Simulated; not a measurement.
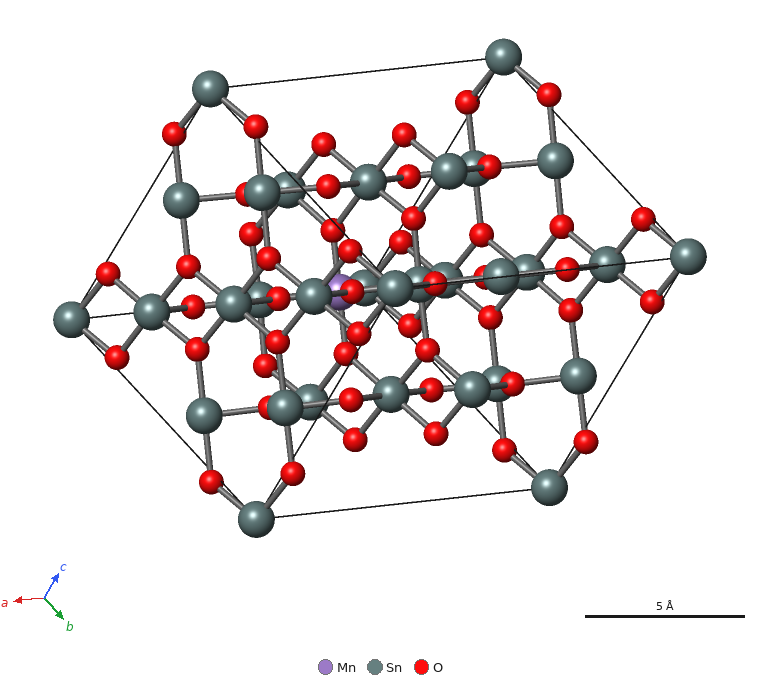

Figure 1. The starting structure (ball-and-stick view of the cell of the calculation, seen at an oblique angle).

Geometry relaxation, with input and output: MnSn$_{15}$O$_{32}$ (charge +1) (part 1 of 4)

System: MnSn$_{15}$O$_{32}$ (defect cell, 48 atoms in the cell, total charge +1).
Method: DFT PBE, scalar-relativistic, plane waves, PAW, spin-polarised.

The structure derives from a Materials Project entry. It belongs to a series of runs on one base structure; here: Mn on a Sn site (a), charge +1, atoms relaxed at the host's cell, started again with a moment of 4 μB.

**Input**
```yaml
crystal:
  lattice:
    - [4.8271903445, 4.8271903445, -6.4763045098]
    - [-4.8271903445, 4.8271903445, 6.4763045098]
    - [4.8271903445, -4.8271903445, 6.4763045098]
  atoms:
    - { symbol: Mn, position: [0.5, 0.375, 0.375], spin: 4.0 }
    - { symbol: Sn, position: [0.5, 0.6222360962, 0.6222360962] }
    - { symbol: Sn, position: [0.5, 0.875, 0.875] }
    - { symbol: Sn, position: [0.5, 0.1277639038, 0.1277639038] }
    - { symbol: Sn, position: [0.0, 0.875, 0.375] }
    - { symbol: Sn, position: [0.0, 0.125, 0.625] }
    - { symbol: Sn, position: [0.0, 0.375, 0.875] }
    - { symbol: Sn, position: [0.0, 0.625, 0.125] }
    - { symbol: Sn, position: [0.0015590468, 0.0017817929, 0.0017817929] }
    - { symbol: Sn, position: [0.0015590468, 0.2497772539, 0.2497772539] }
    - { symbol: Sn, position: [-0.0015590468, 0.5002227461, 0.5002227461] }
    - { symbol: Sn, position: [-0.0015590468, 0.7482182071, 0.7482182071] }
    - { symbol: Sn, position: [0.5, 0.496899742, 0.0039182954] }
    - { symbol: Sn, position: [0.5, 0.7460817046, 0.253100258] }
    - { symbol: Sn, position: [0.5, 0.0039182954, 0.496899742] }
    - { symbol: Sn, position: [0.5, 0.253100258, 0.7460817046] }
    - { symbol: O, position: [0.5, 0.5182403173, 0.2317596827] }
    - { symbol: O, position: [0.5, 0.7786069109, 0.4727860059] }
    - { symbol: O, position: [0.5, 0.0320730765, 0.7179269235] }
    - { symbol: O, position: [0.5, 0.2772139941, 0.9713930891] }
    - { symbol: O, position: [-0.0047665543, 0.0256258365, 0.2196076092] }
    - { symbol: O, position: [0.0, 0.2790701422, 0.4709298578] }
    - { symbol: O, position: [0.0047665543, 0.5303923908, 0.7243741635] }
    - { symbol: O, position: [0.0, 0.7790701422, 0.9709298578] }
    - { symbol: O, position: [0.5, 0.2317596827, 0.5182403173] }
    - { symbol: O, position: [0.5, 0.4727860059, 0.7786069109] }
    - { symbol: O, position: [0.5, 0.7179269235, 0.0320730765] }
    - { symbol: O, position: [0.5, 0.9713930891, 0.2772139941] }
    - { symbol: O, position: [0.0047665543, 0.7243741635, 0.5303923908] }
    - { symbol: O, position: [0.0, 0.9709298578, 0.7790701422] }
    - { symbol: O, position: [-0.0047665543, 0.2196076092, 0.0256258365] }
    - { symbol: O, position: [0.0, 0.4709298578, 0.2790701422] }
    - { symbol: O, position: [0.3160449515, 0.1687412452, 0.1687412452] }
    - { symbol: O, position: [0.3160449515, 0.3973037063, 0.3973037063] }
    - { symbol: O, position: [0.306987114, 0.6525910435, 0.6525910435] }
    - { symbol: O, position: [0.306987114, 0.9043960705, 0.9043960705] }
    - { symbol: O, position: [0.8063690504, 0.6510413002, 0.1554621722] }
    - { symbol: O, position: [0.8063690504, 0.9009068782, 0.4053277502] }
    - { symbol: O, position: [0.8063690504, 0.1554621722, 0.6510413002] }
    - { symbol: O, position: [0.8063690504, 0.4053277502, 0.9009068782] }
    - { symbol: O, position: [0.6839550485, 0.3526962937, 0.3526962937] }
    - { symbol: O, position: [0.6839550485, 0.5812587548, 0.5812587548] }
    - { symbol: O, position: [0.693012886, 0.8456039295, 0.8456039295] }
    - { symbol: O, position: [0.693012886, 0.0974089565, 0.0974089565] }
    - { symbol: O, position: [0.1936309496, 0.8490931218, 0.3446722498] }
    - { symbol: O, position: [0.1936309496, 0.0989586998, 0.5945378278] }
    - { symbol: O, position: [0.1936309496, 0.3446722498, 0.8490931218] }
    - { symbol: O, position: [0.1936309496, 0.5945378278, 0.0989586998] }
  host:
    lattice:
      - [4.8271903445, 0.0, 0.0]
      - [0.0, 4.8271903445, 0.0]
      - [0.0, 0.0, 3.2381522549]
    atoms:
      - { symbol: Sn, position: [0.5, 0.5, 0.5] }
      - { symbol: Sn, position: [0.0, 0.0, 0.0] }
      - { symbol: O, position: [0.1934234769, 0.8065765231, 0.5] }
      - { symbol: O, position: [0.8065765231, 0.1934234769, 0.5] }
      - { symbol: O, position: [0.3065765231, 0.3065765231, 0.0] }
      - { symbol: O, position: [0.6934234769, 0.6934234769, 0.0] }
total_charge: 1
basis:
  ecutwfc: 420
  xc_grid: 2
kpoints:
  mp_grid: { grid: [2, 2, 2], shift: [0.5, 0.5, 0.5] }
hamiltonian:
  xc: pbe
scf:
  occupations: { method: gaussian, width: 0.01 }
output:
  forces: true
  stress: false
  eigenvalues: true
  populations: true
  charged_corrections:
    defect_position: [0.5, 0.375, 0.375]
    epsilon: [[14.0248, 0.0, 0.0], [0.0, 14.0248, 0.0], [0.0, 0.0, 10.8937]]
  write_density: true
  write_potential: true
  elf: true
  volumetric_format: npy
magnetization:
  spin_polarized: true
relax:
  adjacent_minimum: "off"
  f_tol: 0.025
  max_steps: 45
```

Hardware: 4 threads of Arm Neoverse V2, 24 GiB of memory available, shared host.

Launch command:
```bash
dft run input.yaml --threads 4 --pin off --max-ram 10240MiB --backend cpu --events-out ev --progress --plain --runs-dir out
```

**The program's output**
```
Engine: dft, aarch64-unknown-linux-gnu
Pseudopotentials: kind: paw
Pseudopotential: Mn, paw, valence charge 15, recommended cutoff 420 eV (normal), Mn.paw
Pseudopotential: Sn, paw, valence charge 14, recommended cutoff 420 eV (normal), Sn.paw
Pseudopotential: O, paw, valence charge 6, recommended cutoff 420 eV (normal), O.paw
Functional definition: PBE
  parameter kappa = 0.804
  parameter beta = 0.06672455060314922
  exchange = pbe_x(kappa = kappa, mu = beta*pi^2/3)
  correlation = pbe_c(beta = beta)
Crystal: 48 atoms, lattice volume = 603.637 Å³
Basis set: ecut = 420 eV, 11809 PW (Γ), exchange–correlation on 128×128×128 points (8 copies of the dense FFT grid, shifted against one another)
Bands: 258, of which v1, the nominal top of the filled ones, is band 208 counted from 1 (207 counted from 0)
Symmetry: 8 space group operations
Space group: Fmmm (ITA 69), of the structure as read, at distance tolerance 8.5e-5 Å
Magnetic group: BNS 69.521 (UNI 619), of the structure as read, at distance tolerance 8.5e-5 Å
k-points: 3 of 8
Non-local potential: Mn, projectors of the file, l = 0: 3, l = 1: 2, l = 2: 3, l = 3: 1
Non-local potential: Sn, projectors of the file, l = 0: 2, l = 1: 2, l = 2: 2, l = 3: 2
Non-local potential: O, projectors of the file, l = 0: 2, l = 1: 2, l = 2: 1
PAW form: soft (Blöchl's): semilocal exchange-correlation on the pseudo side does not see the compensation charge
PAW one-centre angular grid: Mn, 590 points (default); XC on 64 Gauss nodes
PAW one-centre angular grid: Sn, 590 points (default); XC on 64 Gauss nodes
PAW one-centre angular grid: O, 110 points (default); XC on 64 Gauss nodes
Initial density: superposition of atomic densities (chi_scale 0.1, normalization cell, long waves kept (reshape's long-wave potential 0.12 eV rms))
Starting moments: Σ|m| = 4 μB on 1 of 48 sites
Initial wavefunctions: pseudopotential atomic-orbital guess
Functional: x = pbe(κ = 0.804, μ = 0.2195149727645171), c = pbe(β = 0.06672455060314922)
SCF iter   1: F=—  HF=-112434.390809 eV  |F-HF|=—  |Δ(HF+E_count)|=         —  Δρ=4.50e-2 (↑4.36e-2 ↓4.50e-2)  dr2=3.95e1  dr2_m=2.85e-1  M=3.003 μB ∫|m|=3.994 μB  β_m=0.30  ethr=3.10e-3  ⟨swp⟩=5.0  Hψ=5581  notcnv=0  defer=77
Mixer restart at iter 1: flushing history
preconditioner: auto → Kerker (q_TF=auto, 2.564 Å⁻¹)  [metal: Δε(μ)=0.000 eV  Ē_g=18.937 eV  σ=0.010 eV  W_gap=0.01  n_scr=168 (ndim 8)  ℏωp=30.5 eV  f_vac=0.000  D(μ)=56.42/eV (n_scr^D=692)]
spin=Collinear: Kerker preconditioning applied to the charge; magnetization (m = ρ↑ − ρ↓) channel mixes plain (no charge-response kernel on spin).
SCF iter   2: F=—  HF=-112429.998004 eV  |F-HF|=—  |Δ(HF+E_count)|=    4.39e0  Δρ=3.09e-2 (↑2.91e-2 ↓3.09e-2)  dr2=1.78e1  dr2_m=2.58e-1  M=2.978 μB ∫|m|=3.831 μB  β_m=0.55  ethr=3.10e-3  ⟨swp⟩=2.5  Hψ=3080  notcnv=0  defer=260
SCF iter   3: F=—  HF=-112426.469369 eV  |F-HF|=—  |Δ(HF+E_count)|=    3.53e0  Δρ=1.11e-2 (↑8.63e-3 ↓1.11e-2)  dr2=2.54e0  dr2_m=6.80e-2  M=3.346 μB ∫|m|=3.804 μB  β_m=0.62  ethr=3.10e-3  ⟨swp⟩=3.0  Hψ=2876  notcnv=0  defer=260
SCF iter   4: F=—  HF=-112426.179819 eV  |F-HF|=—  |Δ(HF+E_count)|=   2.90e-1  Δρ=8.19e-3 (↑8.19e-3 ↓4.29e-3)  dr2=8.13e-1  dr2_m=6.65e-2  M=2.797 μB ∫|m|=3.364 μB  β_m=0.61  ethr=6.12e-4  ⟨swp⟩=3.0  Hψ=3091  notcnv=0  defer=262
SCF iter   5: F=—  HF=-112426.255264 eV  |F-HF|=—  |Δ(HF+E_count)|=   7.54e-2  Δρ=5.19e-3 (↑5.19e-3 ↓2.27e-3)  dr2=1.68e-1  dr2_m=4.32e-2  M=2.513 μB ∫|m|=3.256 μB  β_m=0.80  ethr=1.96e-4  ⟨swp⟩=3.0  Hψ=2853  notcnv=0  defer=262
preconditioner: auto → Resta (q_TF=auto, 2.564 Å⁻¹)  ε∞=3.7  [insulator: Δε(μ)=0.038 eV  Ē_g=18.527 eV  σ=0.010 eV  W_gap=0.51  n_scr=168 (ndim 8)  ℏωp=30.5 eV  f_vac=0.024  D(μ)=30.55/eV (n_scr^D=274)  ε∞_Penn≈3.7]
spin=Collinear: Resta preconditioning applied to the charge; magnetization (m = ρ↑ − ρ↓) channel mixes plain (no charge-response kernel on spin).
SCF iter   6: F=—  HF=-112426.382270 eV  |F-HF|=—  |Δ(HF+E_count)|=         —  Δρ=4.20e-3 (↑4.20e-3 ↓2.85e-3)  dr2=3.87e-1  dr2_m=8.83e-3  M=2.500 μB ∫|m|=3.306 μB  β_m=0.80  ethr=4.03e-5  ⟨swp⟩=3.0  Hψ=2860  notcnv=0  defer=262
Mixer restart at iter 6: flushing history
SCF iter   7: F=—  HF=-112426.640988 eV  |F-HF|=—  |Δ(HF+E_count)|=   2.59e-1  Δρ=1.55e-2 (↑1.55e-2 ↓5.90e-3)  dr2=2.50e0  dr2_m=3.07e-1  M=2.000 μB ∫|m|=3.235 μB  β_m=0.39  ethr=4.03e-5  ⟨swp⟩=3.0  Hψ=3068  notcnv=0  defer=264  recentre
SCF iter   8: F=—  HF=-112426.349447 eV  |F-HF|=—  |Δ(HF+E_count)|=   2.92e-1  Δρ=2.47e-3 (↑2.47e-3 ↓1.21e-3)  dr2=8.05e-2  dr2_m=4.70e-3  M=2.494 μB ∫|m|=3.124 μB  β_m=0.37  ethr=4.03e-5  ⟨swp⟩=3.0  Hψ=2910  notcnv=0  defer=262
SCF iter   9: F=—  HF=-112426.341966 eV  |F-HF|=—  |Δ(HF+E_count)|=   7.48e-3  Δρ=5.87e-4 (↑5.13e-4 ↓5.87e-4)  dr2=3.27e-3  dr2_m=1.11e-3  M=2.491 μB ∫|m|=3.103 μB  β_m=0.51  ethr=1.93e-5  ⟨swp⟩=2.5  Hψ=1807  notcnv=0  defer=255
SCF iter  10: F=—  HF=-112426.343419 eV  |F-HF|=—  |Δ(HF+E_count)|=   1.45e-3  Δρ=4.54e-4 (↑4.54e-4 ↓3.12e-4)  dr2=1.31e-3  dr2_m=5.63e-4  M=2.485 μB ∫|m|=3.085 μB  β_m=0.63  ethr=7.86e-7  ⟨swp⟩=2.0  Hψ=2447  notcnv=0  defer=255
SCF iter  11: F=—  HF=-112426.344019 eV  |F-HF|=—  |Δ(HF+E_count)|=   6.00e-4  Δρ=3.66e-4 (↑3.66e-4 ↓1.38e-4)  dr2=1.44e-3  dr2_m=1.15e-4  M=2.499 μB ∫|m|=3.081 μB  β_m=0.53  ethr=3.16e-7  ⟨swp⟩=2.0  Hψ=2839  notcnv=0  defer=255
SCF iter  12: F=—  HF=-112426.343928 eV  |F-HF|=—  |Δ(HF+E_count)|=   9.06e-5  Δρ=6.98e-5 (↑6.98e-5 ↓4.96e-5)  dr2=5.59e-5  dr2_m=6.43e-6  M=2.497 μB ∫|m|=3.075 μB  β_m=0.70  ethr=3.16e-7  ⟨swp⟩=2.0  Hψ=2824  notcnv=0  defer=255
SCF iter  13: F=—  HF=-112426.343955 eV  |F-HF|=—  |Δ(HF+E_count)|=   2.68e-5  Δρ=4.94e-5 (↑4.94e-5 ↓2.60e-5)  dr2=3.16e-5  dr2_m=3.09e-6  M=2.494 μB ∫|m|=3.073 μB  β_m=0.65  ethr=1.34e-8  ⟨swp⟩=2.0  Hψ=2816  notcnv=0  defer=255
SCF iter  14: F=—  HF=-112426.343956 eV  |F-HF|=—  |Δ(HF+E_count)|=   6.73e-7  Δρ=2.61e-5 (↑2.61e-5 ↓1.36e-5)  dr2=7.65e-6  dr2_m=1.06e-6  M=2.494 μB ∫|m|=3.073 μB  β_m=0.70  ethr=7.60e-9  ⟨swp⟩=2.0  Hψ=1899  notcnv=0  defer=255
SCF iter  15: F=—  HF=-112426.343957 eV  |F-HF|=—  |Δ(HF+E_count)|=   1.61e-6  Δρ=4.22e-5 (↑4.22e-5 ↓1.65e-5)  dr2=2.42e-5  dr2_m=1.24e-6  M=2.495 μB ∫|m|=3.075 μB  β_m=0.67  ethr=1.84e-9  ⟨swp⟩=2.0  Hψ=2796  notcnv=0  defer=255
SCF iter  16: F=-112426.343953 eV  HF=-112426.343956 eV  |F-HF|=3.12e-6  |Δ(HF+E_count)|=   1.00e-6  Δρ=1.59e-5 (↑1.59e-5 ↓7.17e-6)  dr2=3.45e-6  dr2_m=1.79e-7  M=2.495 μB ∫|m|=3.074 μB  ethr=1.84e-9  ⟨swp⟩=17.0  Hψ=13671  notcnv=0
SCF 1 converged in 16 iterations: F = -112426.343953 eV  dr2 = 3.45e-6
  greatest PAW one-centre occupation: 1.000 electrons in one spin orbital (limit 2), on the Mn atom at site 0 (counted from 0), in its partial waves of l = 0
relax step   1: F+E_penalty+E_count = -112426.34395322 eV  Δ(F+E_penalty+E_count) = +0.000e0 eV  max|allowed force component| = 1.451e-2 eV/Å  Δτ_max = 0.0000 Å  (16 SCF iters, dr2 threshold 1.56e-5 eV, accepted)
Initial density: handed on by an earlier stage of this run
Starting moments: Σ|m| = 4 μB on 1 of 48 sites; this step starts from the density that it was given
Initial wavefunctions: those handed on with the density
iter 1 solved again at ethr=5.49e-11 eV; its pass at ethr=3.10e-3 eV (dr2=2.28e-7 eV) is discarded
SCF iter   1: F=—  HF=-112426.343956 eV  |F-HF|=—  |Δ(HF+E_count)|=         —  Δρ=5.82e-6 (↑5.82e-6 ↓2.85e-6)  dr2=2.27e-7  dr2_m=6.42e-8  M=2.494 μB ∫|m|=3.074 μB  β_m=0.65  ethr=5.49e-11  ⟨swp⟩=1.0  Hψ=3624  notcnv=0
preconditioner: auto → Resta (q_TF=auto, 2.564 Å⁻¹)  ε∞=3.7  [insulator: Δε(μ)=0.019 eV  Ē_g=18.488 eV  σ=0.010 eV  W_gap=0.50  n_scr=168 (ndim 8)  ℏωp=30.5 eV  f_vac=0.041  D(μ)=30.29/eV (n_scr^D=274)  ε∞_Penn≈3.7]
spin=Collinear: Resta preconditioning applied to the charge; magnetization (m = ρ↑ − ρ↓) channel mixes plain (no charge-response kernel on spin).
SCF iter   2: F=—  HF=-112426.343956 eV  |F-HF|=—  |Δ(HF+E_count)|=   8.34e-8  Δρ=4.63e-6 (↑4.63e-6 ↓4.16e-6)  dr2=4.45e-7  dr2_m=1.80e-8  M=2.494 μB ∫|m|=3.074 μB  β_m=0.30  ethr=5.46e-11  ⟨swp⟩=2.3  Hψ=2256  notcnv=0
SCF iter   3: F=—  HF=-112426.343956 eV  |F-HF|=—  |Δ(HF+E_count)|=   5.07e-8  Δρ=3.51e-6 (↑3.51e-6 ↓1.57e-6)  dr2=5.05e-8  dr2_m=3.05e-8  M=2.494 μB ∫|m|=3.074 μB  β_m=0.46  ethr=5.46e-11  ⟨swp⟩=2.0  Hψ=2123  notcnv=0
SCF iter   4: F=—  HF=-112426.343956 eV  |F-HF|=—  |Δ(HF+E_count)|=   3.82e-8  Δρ=1.66e-6 (↑1.49e-6 ↓1.66e-6)  dr2=2.96e-8  dr2_m=6.81e-9  M=2.494 μB ∫|m|=3.074 μB  β_m=0.46  ethr=1.21e-11  ⟨swp⟩=2.0  Hψ=2790  notcnv=0
SCF iter   5: F=—  HF=-112426.343956 eV  |F-HF|=—  |Δ(HF+E_count)|=   1.86e-8  Δρ=1.31e-6 (↑1.31e-6 ↓6.06e-7)  dr2=1.70e-8  dr2_m=3.39e-9  M=2.494 μB ∫|m|=3.074 μB  β_m=0.47  ethr=7.12e-12  ⟨swp⟩=2.0  Hψ=2790  notcnv=0
SCF iter   6: F=-112426.343956 eV  HF=-112426.343956 eV  |F-HF|=1.63e-8  |Δ(HF+E_count)|=   1.37e-9  Δρ=9.46e-7 (↑9.46e-7 ↓6.47e-7)  dr2=1.81e-8  dr2_m=1.14e-9  M=2.494 μB ∫|m|=3.074 μB  ethr=4.09e-12  ⟨swp⟩=6.0  Hψ=7832  notcnv=0
SCF 2 converged in 6 iterations: F = -112426.343956 eV  dr2 = 1.81e-8
relax step   2: F+E_penalty+E_count = -112426.34395618 eV  Δ(F+E_penalty+E_count) = -2.962e-6 eV  max|allowed force component| = 1.418e-2 eV/Å  Δτ_max = 0.0000 Å  (6 SCF iters, accepted)
```

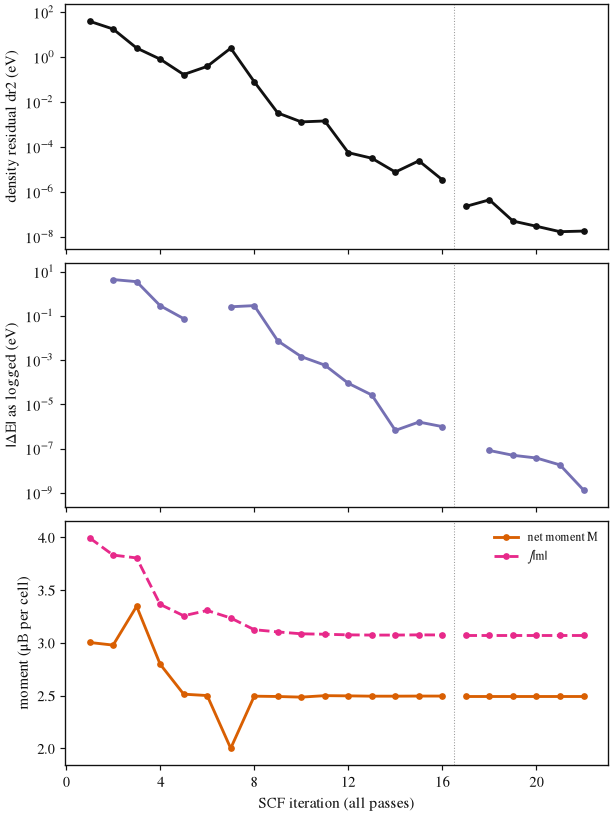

Figure 2. Convergence of the self-consistent field: density residual dr2, size of the energy change and magnetic moment against the SCF iteration. The dotted lines part the SCF passes of the relaxation: geometry steps, rejected trials and re-solves on a re-selected basis. The passes take 16 and 6 iterations. The net moment goes from 3.0 to 2.5 μB per cell.

```
SCF converged after 6 iterations
Magnetization: 2.4943 μB (209.2471 up, 206.7529 down)
Absolute magnetization: 3.0882 μB (∫|ρ↑−ρ↓|, with the PAW one-centre terms)
Spin contamination: 0.1852 ħ² per cell (⟨S²⟩ above its minimum at these occupations)
Per-site moments (μB) at R_I (Å): [(2.2613250494945847, 0.8007334931256169), (0.003991543123513674, 0.86139154297906), (-6.637739513837766e-5, 0.8648310827040255), (0.003991543123513686, 0.8613915429790596), (7.193707168368316e-5, 0.8618532949371049), (0.00013449969694332242, 0.8625533586840878), (7.193707168360256e-5, 0.8618532949371049), (0.00013449969694329328, 0.862553358684088), (0.0007870523056388788, 0.8588567087812492), (0.0007870523056389043, 0.8588567087812499), (0.0007870523056389334, 0.8588567087812495), (0.0007870523056389121, 0.8588567087812503), (0.0007172524619540512, 0.855423696898879), (0.0007172524619538258, 0.855423696898879), (0.000717252461953919, 0.8554236968988786), (0.0007172524619539204, 0.855423696898879), (-0.01911690633186156, 0.8067308126349153), (0.005092166977707873, 0.855423696898879), (-0.0027778328606187265, 0.8591416159012848), (0.0050921669777082845, 0.855423696898879), (-0.00867051507268962, 0.8588567087812492), (-0.004386733496402596, 0.8632206946367215), (-0.00867051507268938, 0.8588567087812495), (-0.004386733496402659, 0.8632206946367215), (-0.019116906331861493, 0.8067308126349158), (0.005092166977708132, 0.855423696898879), (-0.0027778328606187694, 0.8591416159012848), (0.005092166977708272, 0.8554236968988786), (-0.00867051507268958, 0.8588567087812495), (-0.004386733496402597, 0.8632206946367215), (-0.008670515072689395, 0.8588567087812492), (-0.004386733496402643, 0.8632206946367215), (-0.008420625357832359, 0.8007334931256169), (-0.008420625357832003, 0.8007334931256174), (-0.005150276631343644, 0.8648310827040255), (-0.005150276631343678, 0.8648310827040261), (0.0001415183572245525, 0.8619970742849125), (0.00014151835722464863, 0.861997074284913), (0.00014151835722467593, 0.8619970742849125), (0.00014151835722458252, 0.861997074284913), (-0.008420625357832152, 0.8007334931256173), (-0.008420625357831975, 0.8007334931256169), (-0.005150276631343729, 0.8648310827040255), (-0.005150276631343826, 0.8648310827040261), (0.00014151835722466007, 0.8619970742849113), (0.00014151835722462337, 0.8619970742849126), (0.0001415183572246287, 0.8619970742849117), (0.00014151835722472816, 0.8619970742849122)]
Free energy (F): -112426.343956 eV
Harris-Foulkes:  -112426.343956 eV  (|F-HF|=1.63e-8)
Internal energy: -112426.342442 eV  (E = F + TS)
E sigma→0 (E₀):  -112426.343199 eV
Entropy (-TS):   -0.001514 eV (-0.032 meV/atom)
Fermi energy:    8.409860 eV
--- Per-component energies (eV) ---
  E_band       = -1572.571174
  E_kinetic    = 8698.452415
  E_local      = -25444.426784  (includes V_loc(G=0)·N_el)
  E_nonlocal   = 1331.352658
  E_hartree    = 12692.896812
  E_xc         = -8144.390723
  E_vxc        = -4524.666070  (∫ρ·V_xc dr)
  E_paw        = -68565.315521  (= ΣΔE_a)
  E_vpaw       = -7019.148874  (= ΣTr[D̂ρ^β])
  E_aug_tail   = 0.078303  (compensation charges beyond the density's cutoff)
  E_ewald      = -32994.989603
  E_smearing   = -0.001514  (= −TS)
  E_closure    = -0.000000  (closes the sum)
  E_deformation_potential = 16.763056  (in the stress; not in F)
  Σ components = -112426.343956   (vs F -112426.343956, Δ=0.00e0)
```
